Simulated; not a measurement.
**C2H4BO+ (SMILES C#CB[OH2+]): one structure at several levels**

A test off equilibrium: a structure displaced at random from a GFN2-xTB minimum is computed at several levels, and each is set against CCSD(T).

Computed with an electronic-structure code, Gaussian basis. Level: single points in def2-TZVPP.

Cores are frozen in the correlated methods.

**1. The system as given**

SMILES `C#CB[OH2+]`, 8 atoms, charge 1, spin multiplicity 1.

Atoms are counted from 1 here; the program's logs count them from 0.

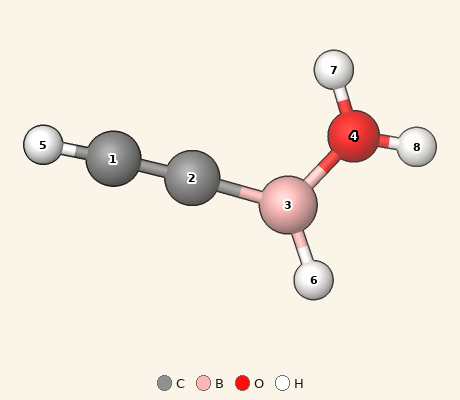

As it starts; carbon grey, boron pink, oxygen red, hydrogen white; atoms are numbered from 1 in the order of the file.

Geometry (Å):

```xyz
8
C2H4BO
C     0.2672    1.7147   -1.2599
C     0.0878    0.9011   -0.3761
B    -0.1233   -0.0584    0.7443
O    -0.1078   -1.4425    0.4544
H     0.3977    2.4632   -2.0093
H    -0.3234    0.2549    1.8590
H     0.0738   -1.7502   -0.5093
H    -0.2562   -2.1339    1.1017
```

**2. CCSD(T)/def2-TZVPP**

Input file run/in.yaml:

```yaml
crystal:
  periodic: [false, false, false]
  atoms:
    - {symbol: C, position_ang: [0.267200, 1.714700, -1.259900]}
    - {symbol: C, position_ang: [0.087800, 0.901100, -0.376100]}
    - {symbol: B, position_ang: [-0.123300, -0.058400, 0.744300]}
    - {symbol: O, position_ang: [-0.107800, -1.442500, 0.454400]}
    - {symbol: H, position_ang: [0.397700, 2.463200, -2.009300]}
    - {symbol: H, position_ang: [-0.323400, 0.254900, 1.859000]}
    - {symbol: H, position_ang: [0.073800, -1.750200, -0.509300]}
    - {symbol: H, position_ang: [-0.256200, -2.133900, 1.101700]}
basis:
  gaussian: {orbitals: def2-TZVPP}
total_charge: 1
correlation: {method: ccsd_t}
output: {forces: true}
```

No record of the launch command was kept for these runs.

Output (excerpt; [...] marks lines left out):

```text
Functional definition: HF
  name "HF"
  cite "Fock, Z. Phys. 61, 126 (1930) doi:10.1007/BF01340294"
  parent pbe
[...]
1089 factors; integrals over basis functions are off by at most 1.1e-3 eV
[...]
mean field -4826.78389046 eV, -177.3810362626 hartree, gradient 3.8e-6 eV, S^2 0.000000; 0 other end points of the search recorded, 0 dependent functions left out
4 core orbitals not correlated: weight in the atoms' cores, before any rotation towards them, 1.000 or more for the frozen orbitals, at most 0.000 for the correlated occupied ones
reference -4826.78389046 eV, -177.3810362626 hartree; 10, 10 occupied and 166, 166 virtual orbitals, 1089 factors
second order -17.09399637 eV of doubles, -0.00000000 eV of singles
cycle   1  -17.10744222 eV  change   -1.3e-2 eV  update   9.6e-2
[...]
cycle  12  -17.66372747 eV  change   -3.5e-6 eV  update   1.4e-6
perturbative correction -0.78204422 eV, -0.0287395951 hartree
[...]
working
Total energy: -4845.22966214 eV, -178.0589058692 hartree
Atom 0 at     0.267200     1.714700    -1.259900 Å, force    -0.013162     0.373543    -0.266979 eV/Å
Atom 1 at     0.087800     0.901100    -0.376100 Å, force     0.010067    -0.774994     0.270941 eV/Å
Atom 2 at    -0.123300    -0.058400     0.744300 Å, force    -0.090149     1.885851     0.291216 eV/Å
Atom 3 at    -0.107800    -1.442500     0.454400 Å, force     0.548488    -1.110172    -2.841139 eV/Å
Atom 4 at     0.397700     2.463200    -2.009300 Å, force     0.053949     0.040769    -0.103601 eV/Å
Atom 5 at    -0.323400     0.254900     1.859000 Å, force    -0.020605    -0.356615     0.183657 eV/Å
Atom 6 at     0.073800    -1.750200    -0.509300 Å, force    -0.417518     0.439962     2.097318 eV/Å
Atom 7 at    -0.256200    -2.133900     1.101700 Å, force    -0.071070    -0.498344     0.368587 eV/Å
Dipole moment:    -0.040613    -1.017430     0.108820 e Å
```

It took 91 s on 4 threads, shared host; peak memory 3.6 GiB.

**3. PBE0-D4/def2-TZVPP**

Edit run/in.yaml of step 2 so:

```diff
@@ -14,3 +14,3 @@
 total_charge: 1
-correlation: {method: ccsd_t}
-output: {forces: true}
+hamiltonian: {xc: pbe0, dispersion: d4}
+output: {forces: true, orbitals: {seedname: orbitals}}
```

The log in run was not kept; the run's report gives a total energy of -4849.388490 eV.

It took 1.2 s on 4 threads, shared host; peak memory 0.31 GiB.

**4. wB97M-V/def2-TZVPP**

Edit run/in.yaml of step 3 so:

```diff
@@ -14,3 +14,3 @@
 total_charge: 1
-hamiltonian: {xc: pbe0, dispersion: d4}
-output: {forces: true, orbitals: {seedname: orbitals}}
+hamiltonian: {xc: {name: wB97M-V}}
+output: {forces: true}
```

The log in run was not kept; the run's report gives a total energy of -4853.341664 eV.

Wall time 3.6 s (4 threads, shared host); peak memory 0.41 GiB.

**5. r2SCAN-D4/def2-TZVPP**

Edit run/in.yaml of step 4 so:

```diff
@@ -14,3 +14,3 @@
 total_charge: 1
-hamiltonian: {xc: {name: wB97M-V}}
+hamiltonian: {xc: r2scan, dispersion: d4}
 output: {forces: true}
```

Output (excerpt; [...] marks lines left out):

```text
Functional definition: r2SCAN
  name "r2SCAN"
  cite "Furness, Kaplan, Ning, Perdew & Sun, J. Phys. Chem. Lett. 11, 8208 (2020) doi:10.1021/acs.jpclett.0c02405"
  cite "Furness, Kaplan, Ning, Perdew & Sun, J. Phys. Chem. Lett. 11, 9248 (2020) doi:10.1021/acs.jpclett.0c03077"
  parent r2scan
[...]
916 factors; their error is unknown
[...]
mean field -4852.37877100 eV, -178.3216307738 hartree, gradient 2.5e-5 eV, S^2 0.000000; 0 other end points of the search recorded, 0 dependent functions left out
[...]
reference -4852.37878195 eV, -178.3216311763 hartree; 14, 14 occupied and 166, 166 virtual orbitals, 916 factors
Total energy: -4852.40072336 eV, -178.3224375082 hartree
Atom 0 at     0.267200     1.714700    -1.259900 Å, force    -0.149264    -0.212515     0.380999 eV/Å
Atom 1 at     0.087800     0.901100    -0.376100 Å, force     0.089579    -0.425934    -0.084783 eV/Å
Atom 2 at    -0.123300    -0.058400     0.744300 Å, force    -0.023806     1.974143    -0.076506 eV/Å
Atom 3 at    -0.107800    -1.442500     0.454400 Å, force     0.536246    -0.891399    -2.744926 eV/Å
Atom 4 at     0.397700     2.463200    -2.009300 Å, force     0.052722     0.027111    -0.087020 eV/Å
Atom 5 at    -0.323400     0.254900     1.859000 Å, force    -0.026979    -0.325485     0.214051 eV/Å
Atom 6 at     0.073800    -1.750200    -0.509300 Å, force    -0.392526     0.406489     1.963583 eV/Å
Atom 7 at    -0.256200    -2.133900     1.101700 Å, force    -0.085971    -0.552410     0.434603 eV/Å
Dipole moment:    -0.034443    -0.984653     0.075408 e Å
```

Wall time 1.7 s (4 threads, shared host); peak memory 0.18 GiB.

**6. PBE-D4/def2-TZVPP**

Edit run/in.yaml of step 5 so:

```diff
@@ -14,3 +14,3 @@
 total_charge: 1
-hamiltonian: {xc: r2scan, dispersion: d4}
+hamiltonian: {xc: pbe, dispersion: d4}
 output: {forces: true}
```

The log in run was not kept; the run's report gives a total energy of -4849.095407 eV.

It took 0.9 s on 4 threads, shared host; peak memory 0.16 GiB.

**7. BLYP-D4/def2-TZVPP**

Edit run/in.yaml of step 6 so:

```diff
@@ -14,3 +14,3 @@
 total_charge: 1
-hamiltonian: {xc: pbe, dispersion: d4}
+hamiltonian: {xc: {name: BLYP}, dispersion: d4}
 output: {forces: true}
```

The log in run was not kept; the run's report gives a total energy of -4854.098173 eV.

It took 1.1 s on 4 threads, shared host; peak memory 0.16 GiB.

**8. B97M-V/def2-TZVPP**

Edit run/in.yaml of step 7 so:

```diff
@@ -14,3 +14,3 @@
 total_charge: 1
-hamiltonian: {xc: {name: BLYP}, dispersion: d4}
+hamiltonian: {xc: {name: B97M-V}}
 output: {forces: true}
```

The log in run was not kept; the run's report gives a total energy of -4854.972642 eV.

It took 3.8 s on 4 threads, shared host; peak memory 0.22 GiB.

**9. The levels compared**

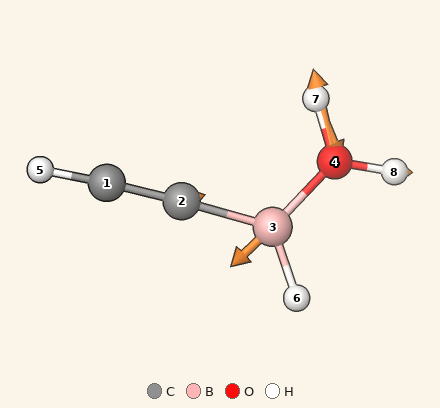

Forces at CCSD(T); the longest arrow is 3.10 eV/Å.

| method | RMS force component (eV/Å) | RMS error against CCSD(T) (eV/Å) | angle to CCSD(T) forces (°) |
| --- | --- | --- | --- |
| CCSD(T) | 0.901 | reference | reference |
| PBE0-D4 | 0.867 | 0.330 | 21.4 |
| wB97M-V | 0.906 | 0.411 | 26.3 |
| r2SCAN-D4 | 0.860 | 0.230 | 14.8 |
| PBE-D4 | 0.845 | 0.222 | 14.2 |
| BLYP-D4 | 0.858 | 0.216 | 13.8 |
| B97M-V | 0.886 | 0.270 | 17.4 |

Energy less the free neutral atoms in their ground states at the same level (atoms from separate runs):

Differences are taken before rounding.

| method | rung | energy less atoms (kcal/mol) | from CCSD(T) (kcal/mol) |
| --- | --- | --- | --- |
| PBE-D4 | GGA | -621.7 | -42.6 |
| BLYP-D4 | GGA | -605.5 | -26.3 |
| r2SCAN-D4 | meta-GGA | -603.4 | -24.2 |
| B97M-V | meta-GGA | -601.4 | -22.3 |
| PBE0-D4 | hybrid | -602.4 | -23.2 |
| wB97M-V | range-separated hybrid | -603.0 | -23.9 |
| Hartree-Fock | wavefunction | -407.2 | +172.0 |
| MP2 | wavefunction | -602.2 | -23.0 |
| CCSD | wavefunction | -566.3 | +12.9 |
| CCSD(T) | wavefunction | -579.2 | 0 |

Cost and force error (times from a shared host):

| method | time | RMS force error (eV/Å) |
| --- | --- | --- |
| CCSD(T) | 91 s | 0 |
| PBE0-D4 | 1.2 s | 0.330 |
| wB97M-V | 3.6 s | 0.411 |
| r2SCAN-D4 | 1.7 s | 0.230 |
| PBE-D4 | 0.9 s | 0.222 |
| BLYP-D4 | 1.1 s | 0.216 |
| B97M-V | 3.8 s | 0.270 |

**10. Results**

```
                                  quantity                                                                                          value
energy less free atoms, CCSD(T)/def2-TZVPP                                                                                -579.2 kcal/mol
                       RMS force component                                                           0.845 to 0.906 eV/Å over the methods
                           RMS force error  PBE0-D4 0.330, wB97M-V 0.411, r2SCAN-D4 0.230, PBE-D4 0.222, BLYP-D4 0.216, B97M-V 0.270 eV/Å
                    HOMO and LUMO, PBE0-D4                                                                            -13.46 and -7.30 eV
                             T1 diagnostic                                                                                          0.013
```

In words: Against CCSD(T) the functionals' energies less atoms differ by -42.6 to -22.3 kcal/mol, PBE-D4 by -42.6 kcal/mol. The reference is not at the basis limit: in triple zeta CCSD(T) underbinds, which counts against methods that bind more; the gaps are no ranking. On forces the order runs from BLYP-D4 to wB97M-V. Frozen-core CCSD(T) forces in triple zeta carry basis errors of their own, and this is one geometry, so small gaps rank nothing.
